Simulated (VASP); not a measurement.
# AgI: band edges, masses and strain, part 3 of 7

Aim: the gap of AgI, the masses at its band edges and their response to strain. The start is a computed cell from the Materials Project.

VASP 6.6.1, plane waves and PAW; the level of theory is named at each step.

So far, least gap on mesh and path (eV): step 3 (bands on a dense mesh, LDA) 0.539; step 5 (bands with spin-orbit coupling, LDA, spin-orbit coupling) 0.288.

### 6. Effective masses with spin-orbit coupling

Level of this step: LDA, spin-orbit coupling; plane waves and PAW (Ag, I) (VASP).

The masses are taken again with the coupling, at the edges of the step before.

INCAR reads:

```
SYSTEM = AgI
PREC = Accurate
ENCUT = 400
EDIFF = 1E-08
NELM = 100
ISMEAR = 0
SIGMA = 0.02
LREAL = .FALSE.
ALGO = Normal
GGA = CA
LNONCOLLINEAR = .TRUE.
MAGMOM = 0 0 0 0 0 0
NBANDS = 30
GGA_COMPAT = .FALSE.
LASPH = .TRUE.
LSORBIT = .TRUE.
LMAXMIX = 4
LORBIT = 11
LWAVE = .FALSE.
LCHARG = .FALSE.
KPAR = 4
```

POSCAR reads:

```
AgI
1.0
    0.0000000000      3.0845000000      3.0845000000
    3.0845000000      0.0000000000      3.0845000000
    3.0845000000      3.0845000000      0.0000000000
Ag I
1 1
Direct
    0.0000000000      0.0000000000      0.0000000000
    0.5000000000      0.5000000000      0.5000000000
```

KPOINTS reads:

```
Automatic mesh
0
Gamma
8 8 8
0 0 0
```

KPOINTS_OPT reads:

```
points round the band edges
26
Reciprocal
  0.5000000000   0.5000000000   0.5000000000 1
  0.5000000000   0.0000000000   0.5000000000 1
  0.5000000000   0.4960726926   0.4960726926 1
  0.5000000000   0.5039273074   0.5039273074 1
  0.4960726926   0.5000000000   0.4960726926 1
  0.5039273074   0.5000000000   0.5039273074 1
  0.4960726926   0.4960726926   0.5000000000 1
  0.5039273074   0.5039273074   0.5000000000 1
  0.5000000000   0.4852725973   0.4852725973 1
  0.5000000000   0.5147274027   0.5147274027 1
  0.4852725973   0.5000000000   0.4852725973 1
  0.5147274027   0.5000000000   0.5147274027 1
  0.4852725973   0.4852725973   0.5000000000 1
  0.5147274027   0.5147274027   0.5000000000 1
  0.5000000000  -0.0039273074   0.4960726926 1
  0.5000000000   0.0039273074   0.5039273074 1
  0.4960726926   0.0000000000   0.4960726926 1
  0.5039273074   0.0000000000   0.5039273074 1
  0.4960726926  -0.0039273074   0.5000000000 1
  0.5039273074   0.0039273074   0.5000000000 1
  0.5000000000  -0.0147274027   0.4852725973 1
  0.5000000000   0.0147274027   0.5147274027 1
  0.4852725973   0.0000000000   0.4852725973 1
  0.5147274027   0.0000000000   0.5147274027 1
  0.4852725973  -0.0147274027   0.5000000000 1
  0.5147274027   0.0147274027   0.5000000000 1
```

Potentials, in the order of the species: Ag and I (LDA family, release 64).

Started as:

```
> mpirun -np 4 vasp_ncl
```

The log of the run:

```text
[... set-up lines as in an earlier step ...]
 entering main loop
       N       E                     dE             d eps       ncg     rms          rms(c)
[... 10 cycles as in an earlier step ...]
DAV:  11    -0.607751507150E+01   -0.10482E-05   -0.34472E-06  1950   0.168E-02    0.162E-02
DAV:  12    -0.607751598054E+01   -0.90904E-06   -0.18539E-06  1976   0.128E-02    0.667E-03
DAV:  13    -0.607751577122E+01    0.20932E-06   -0.35714E-07  1896   0.534E-03    0.333E-03
DAV:  14    -0.607751577086E+01    0.35857E-09   -0.41000E-08  2004   0.122E-03
   1 F= -.60775158E+01 E0= -.60775158E+01  d E =-.338579E-12  mag=     0.0000     0.0000     0.0000
 Start KPOINTS_OPT (optional k-point list driver)
k-point batch [1-26\26]
       N       E                     dE             ncg
DAV:   1     0.261291639630E+04   -0.95723E+04     1568
DAV:   2     0.329126638733E+03   -0.22838E+04     1762
DAV:   3     0.229221191052E+03   -0.99905E+02     1902
DAV:   4     0.227730791366E+03   -0.14904E+01     1926
DAV:   5     0.227715865316E+03   -0.14926E-01     1936
DAV:   6     0.227715365029E+03   -0.50029E-03     2002
DAV:   7     0.227715344893E+03   -0.20137E-04     1924
DAV:   8     0.227715343957E+03   -0.93568E-06     1752
DAV:   9     0.227715343912E+03   -0.44859E-07     1512
DAV:  10     0.227715343909E+03   -0.26684E-08     1262
```

The job ended after 15 s (4 MPI ranks of Intel Xeon 6975P-C (Granite Rapids), shared host; peak memory 1 GiB; 58 s of CPU time).

From OUTCAR (step 6):

```text
   NELECT =      18.0000    total number of electrons

 E-fermi :   4.6581

 k-point     1 :       0.0000    0.0000    0.0000
  band No.  band energies     occupation
    ...
     14       2.2821      1.00000
     15       3.4043      1.00000
     16       3.4043      1.00000
     17       3.4043      1.00000
     18       3.4043      1.00000
     19       5.0719      0.00000
     20       5.0719      0.00000
     21      12.4048      0.00000
     22      12.4048      0.00000
     23      12.4048      0.00000
    ...

  Total       -1.9268739     -1.9268739     -1.9268739      0.0000000      0.0000000     -0.0000000
  in kB      -52.5992495    -52.5992495    -52.5992495      0.0000000      0.0000000     -0.0000000
  external PRESSURE =     -52.5992495 kB  Pullay stress =       0.0000000 kB

 POSITION                                       TOTAL-FORCE (eV/Angst)
 -----------------------------------------------------------------------------------
      0.00000      0.00000      0.00000         0.000000      0.000000      0.000000
      3.08450      3.08450      3.08450        -0.000000     -0.000000     -0.000000
 -----------------------------------------------------------------------------------
    total drift:                               -0.000000      0.000000      0.000000

  FREE ENERGIE OF THE ION-ELECTRON SYSTEM (eV)
  ---------------------------------------------------
  free  energy   TOTEN  =        -6.0775157709 eV

  energy  without entropy=       -6.0775157709  energy(sigma->0) =       -6.07751577

 Spin-Orbit-Coupling matrix elements
 Ion:    1  E_soc:     -0.0429058
 Ion:    2  E_soc:     -0.2895092

 magnetization (x)
# of ion       s       p       d       tot
------------------------------------------
    1        0.000   0.000  -0.000   0.000
    2        0.000   0.000   0.000   0.000
--------------------------------------------------
tot          0.000   0.000  -0.000   0.000

 magnetization (y)
# of ion       s       p       d       tot
------------------------------------------
    1        0.000  -0.000   0.000   0.000
    2        0.000   0.000   0.000   0.000
--------------------------------------------------
tot          0.000  -0.000   0.000   0.000

 magnetization (z)
# of ion       s       p       d       tot
------------------------------------------
    1        0.000   0.000   0.000   0.000
    2        0.000   0.000   0.000   0.000
--------------------------------------------------
tot          0.000   0.000   0.000   0.000

[... 9 parts as in an earlier step ...]

[... 8 further parts left out ...]
```

Numbers from this step:

| Quantity | Value |
| --- | --- |
| SCF cycles | 14 |
| pressure | -5.260 GPa |

The spin moment in the PAW sphere vanishes on all atoms.

On-site spin-orbit energy by atom:

```
atom  on-site spin-orbit energy (eV)
 Ag1                          -0.043
  I2                          -0.290
```

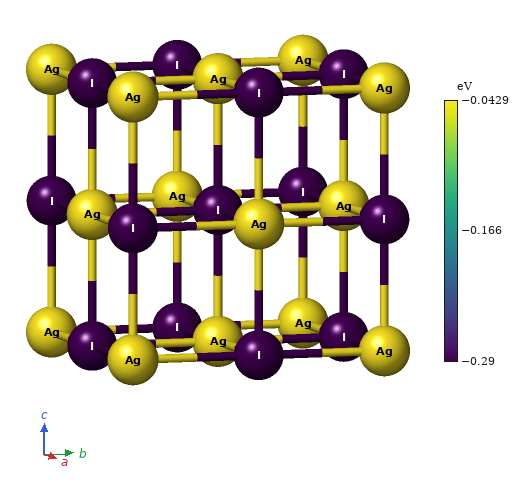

Atoms coloured by on-site spin-orbit energy. Some periodic images of atoms are drawn too.

Central differences; holes have negative curvature. Effective masses along the Cartesian axes:

```
edge  band from the gap  direction  step (Å⁻¹)  mass (electron masses)
 VBM                 -1          x       0.008                 -0.3754
 VBM                 -2          x       0.008                 -0.3754
 VBM                 -1          y       0.008                 -0.3754
 VBM                 -2          y       0.008                 -0.3754
 VBM                 -1          z       0.008                 -0.3754
 VBM                 -2          z       0.008                 -0.3754
 VBM                 -1          x        0.03                 -0.3811
 VBM                 -2          x        0.03                 -0.3811
 VBM                 -1          y        0.03                 -0.3811
 VBM                 -2          y        0.03                 -0.3811
 VBM                 -1          z        0.03                 -0.3811
 VBM                 -2          z        0.03                 -0.3811
 CBM                  1          x       0.008                  0.2188
 CBM                  2          x       0.008                  0.2188
 CBM                  1          y       0.008                  0.4227
 CBM                  2          y       0.008                  0.4227
 CBM                  1          z       0.008                  0.2188
 CBM                  2          z       0.008                  0.2188
 CBM                  1          x        0.03                  0.2192
 CBM                  2          x        0.03                  0.2192
 CBM                  1          y        0.03                  0.4223
 CBM                  2          y        0.03                  0.4223
 CBM                  1          z        0.03                  0.2192
 CBM                  2          z        0.03                  0.2192
```

(Continued in part 4 of 7.)

[Lines on the potential files, build, host, timing and source positions are cut from VASP's logs without a mark.]

[Logs are printed without paths, hosts, clocks, repeated set-up lines and the standing remarks that a program may print on its own settings, such as how far it seeks lower states.]

[Hosts, paths, dates, database ids (printed as entryN), source tags and the programs' standing remarks are cut or masked in the printed files.]

[In band tables of VASP the shares of atoms and orbitals are scaled to a sum of 1 inside the atoms' spheres.]
